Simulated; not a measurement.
# Ru3W: random packings, part 2 of 4

The task, for Ru3W: see where random packings of this composition relax to.

DFT PBEsol, scalar-relativistic, plane waves, PAW. Earlier steps stand in the parts before.

### 3 The relaxation

input.yaml, as its differences from that of step 2:

```diff
@@ -17,3 +17,3 @@
 kpoints:
-  mp_grid: { grid: [6, 6, 4] }
+  mp_grid: { grid: [9, 9, 8] }
 hamiltonian:
@@ -26 +26,10 @@
   eigenvalues: true
+  write_density: true
+  write_potential: true
+  elf: true
+  volumetric_format: npy
+relax:
+  adjacent_minimum: "off"
+  f_tol: 0.01
+  max_steps: 80
+  cell: { stress_tol: 0.05 }
```

On the command line:

```console
$ dft run input.yaml --threads 2 --pin off --max-ram 5120MiB --backend cpu --events-out ev --progress --plain --runs-dir out
```

Log:

```text
Warning: RAYON_NUM_THREADS=2 ignored (pool sized by the plan → 2); use --threads N
Engine: dft, aarch64-unknown-linux-gnu
Pseudopotentials: kind: paw
Pseudopotential: Ru, paw, valence charge 16, recommended cutoff 420 eV (normal), Ru.paw
Pseudopotential: W, paw, valence charge 14, recommended cutoff 420 eV (normal), W.paw
Functional definition: PBEsol
  exchange = pbesol_x
  correlation = pbesol_c
Crystal: 8 atoms, lattice volume = 112.886 Å³
Basis set: ecut = 420 eV, 2241 PW (Γ), exchange–correlation on 80×80×60 points (8 copies of the dense FFT grid, shifted against one another)
Bands: 75, of which v1, the nominal top of the filled ones, is band 62 counted from 1 (61 counted from 0)
Symmetry: 24 space group operations
Space group: P63/mmc (ITA 194), of the structure as read, at distance tolerance 4.8e-5 Å
k-points: 60 of 648
Non-local potential: Ru, projectors of the file, l = 0: 3, l = 1: 2, l = 2: 2, l = 3: 1
Non-local potential: W, projectors of the file, l = 0: 3, l = 1: 2, l = 2: 2, l = 3: 1
PAW form: soft (Blöchl's): semilocal exchange-correlation on the pseudo side does not see the compensation charge
PAW frozen core: Ru, regenerated for the run's functional, and the local potential with it (the file was generated under x = pbe(κ = 0.804, μ = 0.2195149727645171), c = pbe(β = 0.06672455060314922))
PAW frozen core: W, regenerated for the run's functional, and the local potential with it (the file was generated under x = pbe(κ = 0.804, μ = 0.2195149727645171), c = pbe(β = 0.06672455060314922))
PAW one-centre angular grid: Ru, 590 points (default); XC on 64 Gauss nodes
PAW one-centre angular grid: W, 590 points (default); XC on 64 Gauss nodes
Initial density: superposition of atomic densities (neutral atoms: chi_scale 0, normalization atom), corrected by the library's trained network
Initial wavefunctions: pseudopotential atomic-orbital guess
Functional: x = pbesol(κ = 0.804, μ = 0.12345679012345678), c = pbesol(β = 0.046)
SCF iter   1: F=—  HF=-55412.706050 eV  |F-HF|=—  |Δ(HF+E_count)|=         —  Δρ=1.77e-2  dr2=5.09e-1  ethr=1.77e-3  ⟨swp⟩=5.0  Hψ=16649  notcnv=0
preconditioner: auto → Kerker (q_TF=auto, 2.771 Å⁻¹)  [metal: Δε(μ)=0.005 eV  Ē_g=4.998 eV  σ=0.100 eV  W_gap=0.03  n_scr=44 (ndim 8)  ℏωp=27.1 eV  f_vac=0.000  D(μ)=7.82/eV (n_scr^D=82)]
SCF iter   2: F=—  HF=-55412.662631 eV  |F-HF|=—  |Δ(HF+E_count)|=   4.34e-2  Δρ=8.11e-3  dr2=1.17e-1  ethr=4.11e-4  ⟨swp⟩=1.0  Hψ=5220  notcnv=0  defer=4
SCF iter   3: F=—  HF=-55412.650975 eV  |F-HF|=—  |Δ(HF+E_count)|=   1.17e-2  Δρ=1.19e-3  dr2=1.83e-3  ethr=9.40e-5  ⟨swp⟩=2.0  Hψ=5357  notcnv=0  defer=4
SCF iter   4: F=—  HF=-55412.650677 eV  |F-HF|=—  |Δ(HF+E_count)|=   2.98e-4  Δρ=1.46e-4  dr2=3.54e-5  ethr=1.47e-6  ⟨swp⟩=2.0  Hψ=6300  notcnv=0  defer=4
SCF iter   5: F=—  HF=-55412.650616 eV  |F-HF|=—  |Δ(HF+E_count)|=   6.05e-5  Δρ=3.57e-5  dr2=1.51e-6  ethr=2.86e-8  ⟨swp⟩=2.0  Hψ=7825  notcnv=0  defer=76
SCF iter   6: F=-55412.650616 eV  HF=-55412.650616 eV  |F-HF|=3.39e-8  |Δ(HF+E_count)|=   2.23e-7  Δρ=7.37e-6  dr2=6.79e-8  ethr=8.06e-11  ⟨swp⟩=13.2  Hψ=32374  notcnv=0
SCF 1 converged in 6 iterations: F = -55412.650616 eV  dr2 = 6.79e-8
relax step   1: F+E_penalty+E_count = -55412.65061581 eV  Δ(F+E_penalty+E_count) = +0.000e0 eV  max|allowed force component| = 3.647e-2 eV/Å  Δτ_max = 0.0000 Å  P = -5.553 GPa  Ω = 112.886 Å³  (6 SCF iters, dr2 threshold 1.00e-7 eV, accepted)
Crystal: 8 atoms, lattice volume = 107.976 Å³
Basis set: ecut = 420 eV, 2085 PW (Γ), exchange–correlation on 80×80×60 points (8 copies of the dense FFT grid, shifted against one another)
Initial density: handed on by an earlier stage of this run
Initial wavefunctions: those handed on with the density
iter 1 solved again at ethr=1.20e-4 eV; its pass at ethr=3.10e-3 eV (dr2=1.49e-1 eV) is discarded
SCF iter   1: F=—  HF=-55412.610198 eV  |F-HF|=—  |Δ(HF+E_count)|=         —  Δρ=7.99e-3  dr2=1.49e-1  ethr=1.20e-4  ⟨swp⟩=1.0  Hψ=17380  notcnv=0
preconditioner: auto → Kerker (q_TF=auto, 2.792 Å⁻¹)  [metal: Δε(μ)=0.007 eV  Ē_g=5.296 eV  σ=0.100 eV  W_gap=0.04  n_scr=44 (ndim 8)  ℏωp=27.7 eV  f_vac=0.000  D(μ)=7.50/eV (n_scr^D=70)]
SCF iter   2: F=—  HF=-55412.598283 eV  |F-HF|=—  |Δ(HF+E_count)|=   1.19e-2  Δρ=4.06e-3  dr2=4.09e-2  ethr=1.20e-4  ⟨swp⟩=1.0  Hψ=4500  notcnv=0
SCF iter   3: F=—  HF=-55412.593825 eV  |F-HF|=—  |Δ(HF+E_count)|=   4.46e-3  Δρ=5.43e-4  dr2=5.30e-4  ethr=3.30e-5  ⟨swp⟩=1.8  Hψ=4729  notcnv=0
SCF iter   4: F=—  HF=-55412.593691 eV  |F-HF|=—  |Δ(HF+E_count)|=   1.33e-4  Δρ=9.69e-5  dr2=7.38e-6  ethr=4.28e-7  ⟨swp⟩=2.1  Hψ=8049  notcnv=0
SCF iter   5: F=—  HF=-55412.593690 eV  |F-HF|=—  |Δ(HF+E_count)|=   7.37e-7  Δρ=3.11e-5  dr2=2.08e-6  ethr=5.95e-9  ⟨swp⟩=2.0  Hψ=7993  notcnv=0
SCF iter   6: F=-55412.593690 eV  HF=-55412.593690 eV  |F-HF|=4.74e-8  |Δ(HF+E_count)|=   3.02e-7  Δρ=6.35e-6  dr2=6.48e-8  ethr=6.45e-10  ⟨swp⟩=9.9  Hψ=29456  notcnv=0
SCF 2 converged in 6 iterations: F = -55412.593690 eV  dr2 = 6.48e-8
relax step   2: F+E_penalty+E_count = -55412.59369010 eV  Δ(F+E_penalty+E_count) = +5.693e-2 eV  max|allowed force component| = 7.127e-2 eV/Å  Δτ_max = 0.0030 Å  P = +10.006 GPa  Ω = 107.976 Å³  energy of the carried Pulay correction = +1.500e-3 eV  (6 SCF iters, dr2 threshold 8.00e-7 eV, rejected (line search))
Crystal: 8 atoms, lattice volume = 111.086 Å³
Basis set: ecut = 420 eV, 2181 PW (Γ), exchange–correlation on 80×80×60 points (8 copies of the dense FFT grid, shifted against one another)
iter 1 solved again at ethr=5.17e-5 eV; its pass at ethr=3.10e-3 eV (dr2=6.41e-2 eV) is discarded
SCF iter   1: F=—  HF=-55412.692404 eV  |F-HF|=—  |Δ(HF+E_count)|=         —  Δρ=5.29e-3  dr2=6.90e-2  ethr=5.17e-5  ⟨swp⟩=1.5  Hψ=17306  notcnv=0
preconditioner: auto → Kerker (q_TF=auto, 2.779 Å⁻¹)  [metal: Δε(μ)=0.013 eV  Ē_g=5.120 eV  σ=0.100 eV  W_gap=0.07  n_scr=44 (ndim 8)  ℏωp=27.3 eV  f_vac=0.000  D(μ)=7.94/eV (n_scr^D=82)]
SCF iter   2: F=—  HF=-55412.687007 eV  |F-HF|=—  |Δ(HF+E_count)|=   5.40e-3  Δρ=2.68e-3  dr2=1.89e-2  ethr=5.17e-5  ⟨swp⟩=1.0  Hψ=4500  notcnv=0
SCF iter   3: F=—  HF=-55412.685001 eV  |F-HF|=—  |Δ(HF+E_count)|=   2.01e-3  Δρ=3.60e-4  dr2=2.34e-4  ethr=1.52e-5  ⟨swp⟩=1.8  Hψ=4737  notcnv=0
SCF iter   4: F=—  HF=-55412.684970 eV  |F-HF|=—  |Δ(HF+E_count)|=   3.11e-5  Δρ=6.99e-5  dr2=4.07e-6  ethr=1.89e-7  ⟨swp⟩=2.1  Hψ=8158  notcnv=0
SCF iter   5: F=—  HF=-55412.684913 eV  |F-HF|=—  |Δ(HF+E_count)|=   5.63e-5  Δρ=2.22e-5  dr2=1.03e-6  ethr=3.28e-9  ⟨swp⟩=2.0  Hψ=7225  notcnv=0
SCF iter   6: F=—  HF=-55412.684913 eV  |F-HF|=—  |Δ(HF+E_count)|=   1.45e-7  Δρ=4.85e-6  dr2=5.10e-8  ethr=8.33e-10  ⟨swp⟩=2.4  Hψ=5979  notcnv=0
SCF iter   7: F=—  HF=-55412.684913 eV  |F-HF|=—  |Δ(HF+E_count)|=   9.98e-9  Δρ=1.35e-6  dr2=2.41e-9  ethr=4.12e-11  ⟨swp⟩=2.0  Hψ=6833  notcnv=0
SCF iter   8: F=-55412.684913 eV  HF=-55412.684913 eV  |F-HF|=4.37e-11  |Δ(HF+E_count)|=  5.82e-10  Δρ=2.28e-7  dr2=5.63e-11  ethr=1.00e-12  ⟨swp⟩=5.1  Hψ=23654  notcnv=0
the search or the solves at the SCF's close seem to have found levels that the self-consistency loop had missed (the run counts 2). By its estimate they hold under 1e-12 electrons; where the run keeps them, the occupations were computed again with them
SCF 3 converged in 8 iterations: F = -55412.684913 eV  dr2 = 5.63e-11
relax step   3: F+E_penalty+E_count = -55412.68491324 eV  Δ(F+E_penalty+E_count) = -3.430e-2 eV  max|allowed force component| = 3.486e-3 eV/Å  Δτ_max = 0.0010 Å  P = -0.280 GPa  Ω = 111.086 Å³  energy of the carried Pulay correction = +5.425e-4 eV  (8 SCF iters, accepted)
Crystal: 8 atoms, lattice volume = 110.992 Å³
iter 1 solved again at ethr=4.97e-8 eV; its pass at ethr=3.10e-3 eV (dr2=6.17e-5 eV) is discarded
SCF iter   1: F=—  HF=-55412.685096 eV  |F-HF|=—  |Δ(HF+E_count)|=         —  Δρ=1.58e-4  dr2=6.06e-5  ethr=4.97e-8  ⟨swp⟩=2.0  Hψ=16645  notcnv=0
preconditioner: auto → Kerker (q_TF=auto, 2.779 Å⁻¹)  [metal: Δε(μ)=0.000 eV  Ē_g=5.118 eV  σ=0.100 eV  W_gap=0.00  n_scr=44 (ndim 8)  ℏωp=27.3 eV  f_vac=0.000  D(μ)=7.88/eV (n_scr^D=82)]
SCF iter   2: F=—  HF=-55412.685032 eV  |F-HF|=—  |Δ(HF+E_count)|=   6.42e-5  Δρ=7.85e-5  dr2=1.60e-5  ethr=4.89e-8  ⟨swp⟩=1.0  Hψ=4500  notcnv=0
iter 3 did not close the SCF: its close was put off for the readings that it lacked (scf_convergence_deferred on its scf_iter line)
SCF iter   3: F=-55412.685030 eV  HF=-55412.685030 eV  |F-HF|=2.80e-7  |Δ(HF+E_count)|=   1.82e-6  Δρ=1.14e-5  dr2=3.26e-7  ethr=1.29e-8  ⟨swp⟩=1.4  Hψ=4581  notcnv=0
iter 4 did not close the SCF: its close was put off for the readings that it lacked (scf_convergence_deferred on its scf_iter line)
SCF iter   4: F=-55412.685030 eV  HF=-55412.685030 eV  |F-HF|=8.72e-9  |Δ(HF+E_count)|=   7.58e-8  Δρ=2.27e-6  dr2=1.17e-8  ethr=2.63e-10  ⟨swp⟩=2.0  Hψ=6999  notcnv=0
iter 5 did not close the SCF: its close was put off for the readings that it lacked (scf_convergence_deferred on its scf_iter line)
SCF iter   5: F=-55412.685030 eV  HF=-55412.685030 eV  |F-HF|=2.84e-10  |Δ(HF+E_count)|=   2.08e-9  Δρ=5.85e-7  dr2=4.11e-10  ethr=9.45e-12  ⟨swp⟩=2.0  Hψ=6579  notcnv=0
SCF iter   6: F=-55412.685030 eV  HF=-55412.685030 eV  |F-HF|=7.28e-12  |Δ(HF+E_count)|=  1.02e-10  Δρ=1.09e-7  dr2=1.72e-11  ethr=1.00e-12  ⟨swp⟩=5.0  Hψ=21797  notcnv=0
SCF 4 converged in 6 iterations: F = -55412.685030 eV  dr2 = 1.72e-11
relax step   4: F+E_penalty+E_count = -55412.68502984 eV  Δ(F+E_penalty+E_count) = -1.166e-4 eV  max|allowed force component| = 8.873e-4 eV/Å  Δτ_max = 0.0001 Å  P = +0.011 GPa  Ω = 110.992 Å³  energy of the carried Pulay correction = +5.710e-4 eV  (6 SCF iters, dr2 threshold 3.36e-7 eV, accepted)
Initial wavefunctions: pseudopotential atomic-orbital guess (no wavefunctions were taken with the density)
iter 1 solved again at ethr=8.76e-9 eV; its pass at ethr=3.10e-3 eV (dr2=1.09e-5 eV) is discarded
SCF iter   1: F=—  HF=-55412.684502 eV  |F-HF|=—  |Δ(HF+E_count)|=         —  Δρ=3.72e-5  dr2=2.36e-7  ethr=8.76e-9  ⟨swp⟩=3.3  Hψ=29104  notcnv=0
preconditioner: auto → Kerker (q_TF=auto, 2.779 Å⁻¹)  [metal: Δε(μ)=0.001 eV  Ē_g=5.118 eV  σ=0.100 eV  W_gap=0.01  n_scr=44 (ndim 8)  ℏωp=27.3 eV  f_vac=0.000  D(μ)=7.88/eV (n_scr^D=82)]
SCF iter   2: F=—  HF=-55412.684442 eV  |F-HF|=—  |Δ(HF+E_count)|=   5.95e-5  Δρ=1.97e-5  dr2=6.20e-8  ethr=1.90e-10  ⟨swp⟩=2.2  Hψ=7764  notcnv=0
SCF iter   3: F=—  HF=-55412.684442 eV  |F-HF|=—  |Δ(HF+E_count)|=   3.29e-9  Δρ=1.21e-6  dr2=6.29e-10  ethr=5.00e-11  ⟨swp⟩=2.1  Hψ=6518  notcnv=0
iter 4 did not close the SCF: its close was put off for the readings that it lacked (scf_convergence_deferred on its scf_iter line)
SCF iter   4: F=-55412.684442 eV  HF=-55412.684442 eV  |F-HF|=1.46e-11  |Δ(HF+E_count)|=  5.09e-11  Δρ=1.31e-7  dr2=1.54e-11  ethr=1.00e-12  ⟨swp⟩=1.8  Hψ=6553  notcnv=0
iter 5 did not close the SCF: its close was put off for the readings that it lacked (scf_convergence_deferred on its scf_iter line)
SCF iter   5: F=-55412.684442 eV  HF=-55412.684442 eV  |F-HF|=7.28e-12  |Δ(HF+E_count)|=  1.46e-11  Δρ=3.59e-8  dr2=1.92e-12  ethr=1.00e-12  ⟨swp⟩=1.0  Hψ=4500  notcnv=0
iter 6 did not close the SCF: its close was put off for the readings that it lacked (scf_convergence_deferred on its scf_iter line)
SCF iter   6: F=-55412.684442 eV  HF=-55412.684442 eV  |F-HF|=2.91e-11  |Δ(HF+E_count)|=  2.18e-11  Δρ=5.96e-9  dr2=1.53e-14  ethr=1.00e-12  ⟨swp⟩=1.0  Hψ=4500  notcnv=0
iter 7 did not close the SCF: its close was put off for the readings that it lacked (scf_convergence_deferred on its scf_iter line)
SCF iter   7: F=-55412.684442 eV  HF=-55412.684442 eV  |F-HF|=0.00e0  |Δ(HF+E_count)|=  7.28e-12  Δρ=2.27e-9  dr2=5.10e-15  ethr=1.00e-12  ⟨swp⟩=1.0  Hψ=4500  notcnv=0
SCF iter   8: F=-55412.684442 eV  HF=-55412.684442 eV  |F-HF|=7.28e-12  |Δ(HF+E_count)|=  7.28e-12  Δρ=4.84e-10  dr2=1.78e-16  ethr=1.00e-12  ⟨swp⟩=2.5  Hψ=13395  notcnv=0
SCF 5 converged in 8 iterations: F = -55412.684442 eV  dr2 = 1.78e-16
relax step   5: F+E_penalty+E_count = -55412.68444211 eV  Δ(F+E_penalty+E_count) = +5.877e-4 eV  max|allowed force component| = 8.814e-4 eV/Å  Δτ_max = 0.0000 Å  P = +0.016 GPa  Ω = 110.992 Å³  stress off target by 1.92e-2 GPa  SCF on the basis re-selected at this cell (its energy is not comparable with the rows above)  (8 SCF iters)
basis re-selected at this cell: Δ(F+E_penalty+E_count) = +5.877e-4 eV, ΔP = +0.006 GPa vs the last step (what re-selecting the basis moved, of the pressure what is left beyond the Pulay correction that the steps carried, after the strain that the cell walked since its last selection, with what the two solves' SCF thresholds leave and, on support functions, any second-order correction that the steps lacked; it is no measure of the basis error at this ecutwfc). This SCF's stress stands 1.92e-2 GPa from its target on what of the cell is left free (relax.cell.stress_tol is 5.00e-2 GPa) and its largest allowed force component is 8.81e-4 eV/Å (relax.f_tol is 1.00e-2 eV/Å): within both
SCF converged after 8 iterations
Free energy (F): -55412.684442 eV
Harris-Foulkes:  -55412.684442 eV  (|F-HF|=7.28e-12)
Internal energy: -55412.645039 eV  (E = F + TS)
E sigma→0 (E₀):  -55412.664741 eV
Entropy (-TS):   -0.039403 eV (-4.925 meV/atom)
Fermi energy:    23.316908 eV
--- Per-component energies (eV) ---
  E_band       = -439.711926
  E_kinetic    = 3992.267700
  E_local      = -8770.353763  (includes V_loc(G=0)·N_el)
  E_nonlocal   = 2075.229553
  E_hartree    = 2882.837401
  E_xc         = -1670.461160
  E_vxc        = -1913.642357  (∫ρ·V_xc dr)
  E_paw        = -37268.921397  (= ΣΔE_a)
  E_vpaw       = -1588.886486  (= ΣTr[D̂ρ^β])
  E_aug_tail   = -0.001375  (compensation charges beyond the density's cutoff)
  E_ewald      = -16655.205358
  E_core_change = 1.963360  (= ΣΔE_core)
  E_smearing   = -0.039403  (= −TS)
  E_closure    = -0.000000  (closes the sum)
  Σ components = -55412.684442   (vs F -55412.684442, Δ=0.00e0)
--- Forces (eV/Å), atoms counted from 1 ---
  atom   1  Ru     0.00000000     0.00088142     0.00000000
  atom   2  Ru    -0.00076333    -0.00044071     0.00000000
  atom   3  Ru     0.00076333    -0.00044071     0.00000000
  atom   4  Ru     0.00000000    -0.00088142     0.00000000
  atom   5  Ru     0.00076333     0.00044071    -0.00000000
  atom   6  Ru    -0.00076333     0.00044071    -0.00000000
  atom   7  W     -0.00000000    -0.00000000    -0.00000000
  atom   8  W     -0.00000000     0.00000000     0.00000000
  max |Σ_I F_I| component: 2.19e-17 eV/Å
--- Stress (GPa, compression-positive) ---
        0.019151      -0.000000       0.000000
       -0.000000       0.019151       0.000000
        0.000000       0.000000       0.009961
  P = ⅓ Tr σ = 0.0161 GPa (0.161 kbar)
--- Band table (eV; the first three rows and the last of 60) ---
  k-point 0: bands = ["-50.3998", "-50.3882", "-49.2639", "-49.1674", "-49.1674", "-49.1481", "-49.1054", "-49.1054", "-19.6719", "-19.6619", "-19.4837", "-19.4378", "-19.4378", "-19.3729", "-19.3729", "-19.3547", "-19.3547", "-19.1685", "-19.0210", "-19.0210", "-18.9317", "-18.9255", "-18.9255", "-18.9213", "-18.9213", "-18.9027", "-14.6234", "-14.6234", "-14.6214", "-14.6214", "-14.5891", "-14.5854", "15.0152", "17.2331", "17.4640", "17.4640", "17.5163", "17.9842", "18.1286", "18.1286", "18.2231", "18.2414", "18.2414", "20.5887", "20.8971", "20.8971", "21.2448", "21.2448", "21.2822", "21.6004", "21.7677", "21.7677", "22.0150", "22.0150", "22.0190", "22.0190", "22.1456", "22.1456", "22.2614", "22.6108", "22.6108", "23.0105", "24.7363", "25.0113", "25.4095", "25.4495", "25.8480", "25.8480", "26.3962", "26.3962", "26.5720", "26.5720", "27.1280", "27.1280", "28.5291"]
  k-point 1: bands = ["-50.3989", "-50.3881", "-49.2601", "-49.1651", "-49.1651", "-49.1530", "-49.1077", "-49.1077", "-19.6639", "-19.6544", "-19.5031", "-19.5031", "-19.4799", "-19.3830", "-19.3830", "-19.2904", "-19.2904", "-19.1586", "-19.0157", "-19.0157", "-18.9493", "-18.9261", "-18.9261", "-18.9154", "-18.9154", "-18.9130", "-14.6218", "-14.6218", "-14.6204", "-14.6204", "-14.5897", "-14.5887", "15.1940", "17.2211", "17.5429", "17.5429", "17.5919", "17.6031", "17.6067", "17.6067", "18.8019", "18.9119", "18.9119", "20.4947", "20.4947", "20.5106", "20.7183", "21.1703", "21.1703", "21.2443", "21.2443", "21.3822", "21.8725", "21.8725", "22.0852", "22.0852", "22.8331", "22.8331", "22.9679", "23.2094", "23.2094", "23.2684", "24.1938", "24.9434", "25.2405", "25.3974", "25.8517", "25.8517", "26.3699", "26.3699", "26.5284", "26.5284", "26.8004", "26.8004", "28.2536"]
  k-point 2: bands = ["-50.3965", "-50.3883", "-49.2490", "-49.1670", "-49.1583", "-49.1583", "-49.1144", "-49.1144", "-19.6666", "-19.6285", "-19.5630", "-19.5630", "-19.4485", "-19.4485", "-19.4444", "-19.1815", "-19.1815", "-19.1302", "-19.0067", "-19.0067", "-19.0041", "-18.9423", "-18.9276", "-18.9276", "-18.9071", "-18.9071", "-14.6182", "-14.6182", "-14.6179", "-14.6179", "-14.5957", "-14.5920", "15.6963", "17.0827", "17.2922", "17.2922", "17.5461", "17.7363", "17.7363", "17.7691", "19.3669", "19.4830", "19.4830", "19.5338", "19.5338", "19.5435", "21.0693", "21.0693", "21.0999", "21.1394", "21.5261", "21.5261", "21.7046", "21.7046", "22.1684", "22.1684", "22.7665", "23.2817", "23.2817", "23.2839", "24.3391", "24.4401", "24.4401", "24.5906", "25.1480", "25.3627", "25.8143", "25.8143", "25.8453", "25.8453", "26.3250", "26.3250", "26.5254", "26.5254", "27.6397"]
  k-point 59: bands = ["-50.3894", "-50.3894", "-49.1749", "-49.1749", "-49.1740", "-49.1740", "-49.1359", "-49.1359", "-19.5006", "-19.5006", "-19.4922", "-19.4922", "-19.4398", "-19.4398", "-19.2509", "-19.2509", "-19.2010", "-19.2010", "-19.0679", "-19.0679", "-19.0653", "-19.0653", "-18.9566", "-18.9566", "-18.9475", "-18.9475", "-14.6489", "-14.6489", "-14.6470", "-14.6470", "-14.5982", "-14.5982", "18.1451", "18.1451", "18.5135", "18.5135", "18.5833", "18.5833", "18.9812", "18.9812", "19.5775", "19.5775", "19.8856", "19.8856", "19.9857", "19.9857", "20.1850", "20.1850", "20.6384", "20.6384", "20.6535", "20.6535", "20.8158", "20.8158", "21.0892", "21.0892", "22.2883", "22.2883", "22.5515", "22.5515", "22.7026", "22.7026", "23.0111", "23.0111", "24.6996", "24.6996", "25.4764", "25.4764", "25.6453", "25.6453", "25.9244", "25.9244", "26.1755", "26.1755", "26.8383"]
--- Relaxed structure (4 steps of the walk, 3 accepted, 1 SCFs on fresh bases) ---
  F+E_penalty+E_count = -55412.68444211 eV   max|allowed force component| = 8.814e-4 eV/Å   (the final SCF, on the basis selected at the relaxed cell)
  cell:  # Å, volume = 110.9917 Å³
    - [5.4439208896632, 0.0, 0.0]
    - [-2.7219604448316, 4.714573786641113, 0.0]
    - [0.0, 0.0, 4.3245055156337795]
  atoms:
    - { symbol: Ru, position: [0.16643598699485626, 0.3328719739897125, 0.25] }
    - { symbol: Ru, position: [0.6671280260102876, 0.8335640130051439, 0.25] }
    - { symbol: Ru, position: [0.16643598699485623, 0.8335640130051439, 0.25] }
    - { symbol: Ru, position: [0.8335640130051439, 0.6671280260102876, 0.7500000000000001] }
    - { symbol: Ru, position: [0.3328719739897124, 0.16643598699485626, 0.7500000000000001] }
    - { symbol: Ru, position: [0.8335640130051439, 0.16643598699485626, 0.7500000000000001] }
    - { symbol: W, position: [0.3333333333333334, 0.6666666666666667, 0.7500000000000001] }
    - { symbol: W, position: [0.6666666666666665, 0.33333333333333337, 0.25] }
```

It took 80 s on 2 threads of Arm Neoverse V2, shared host; peak memory 0.76 GiB.

Step by step:

```
step  energy from step 1 (eV/cell)  largest force component (eV/Å)  pressure (GPa)  volume (Å³)
   1                        0.0000                          0.0365           -5.55       112.89
   2                        0.0569                          0.0713           10.01       107.98
   3                       -0.0343                          0.0035           -0.28       111.09
   4                       -0.0344                          0.0009            0.01       110.99
   5                       -0.0338                          0.0009            0.02       110.99
```

Step 1 is the start. Step 5 repeats the geometry before it on a plane-wave basis chosen anew for that cell, so its energy need not be comparable with the rows above. Step 2 was tried and not accepted.

|  | before | after | change |
| --- | --- | --- | --- |
| a (Å) | 5.471 | 5.444 | -0.5 % |
| b (Å) | 5.471 | 5.444 | -0.5 % |
| c (Å) | 4.354 | 4.325 | -0.7 % |
| volume (Å³/atom) | 14.11 | 13.87 | -1.7 % |
| shortest distance (Å) | 2.688 | 2.672 | -0.6 % |
| space group (0.01 Å) | P6_3/mmc | P6_3/mmc | same |

Forces and stress were held to the start's 24 operations: a distortion of lower symmetry was not tested.

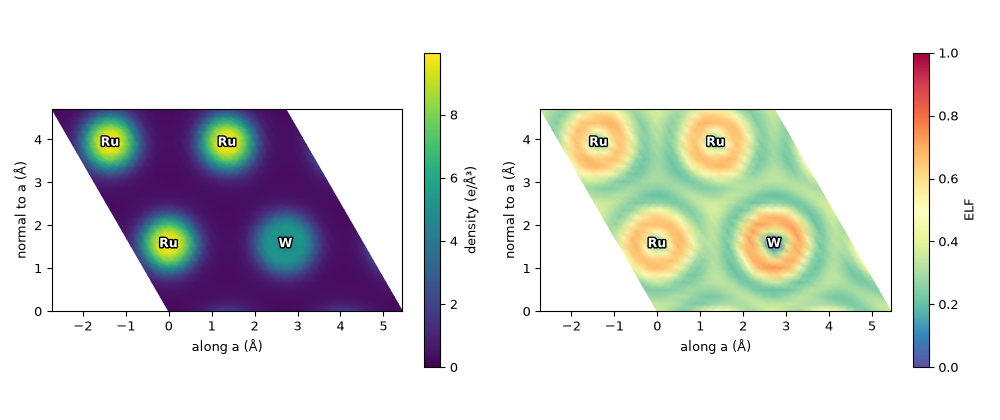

Density (left) and ELF (right) in a lattice plane of the grid's cell (edges 5.44 and 5.44 Å, at 0.250 of the third edge), which holds Ru and W. Only atoms in the plane are labelled. Both are smooth fields of the valence electrons: close to the nuclei they are not physical.

(Continued in part 3 of 4.)
